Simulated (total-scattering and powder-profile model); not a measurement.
# LiCrCdF₆: how vibrations blur the distances

LiCrCdF₆ in the trigonal space group P3̄1c; a = 5.212 Å and c = 9.711 Å (computed by DFT). G(r) was computed for X-rays from the same positions with three strengths of thermal motion, and cut at Q = 27 Å⁻¹.

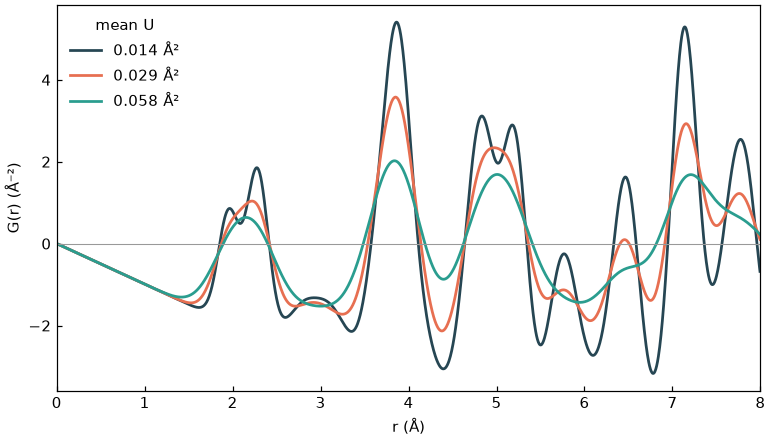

The highest peak shown, at 3.86 Å, sinks from 5.4 to 2.0 Å⁻² as the mean square displacement of the atoms (along one direction) goes from 0.014 to 0.058 Å². A pair's distance spreads by the displacements of both atoms, so its peak has the variance Uᵢ + Uⱼ; the number of pairs, and with it the area, stays. The model lets near neighbours move partly together, which keeps the first peaks sharper than the far ones. The structure is taken as given: this run doesn't tell whether it is the form that the compound takes at room conditions.
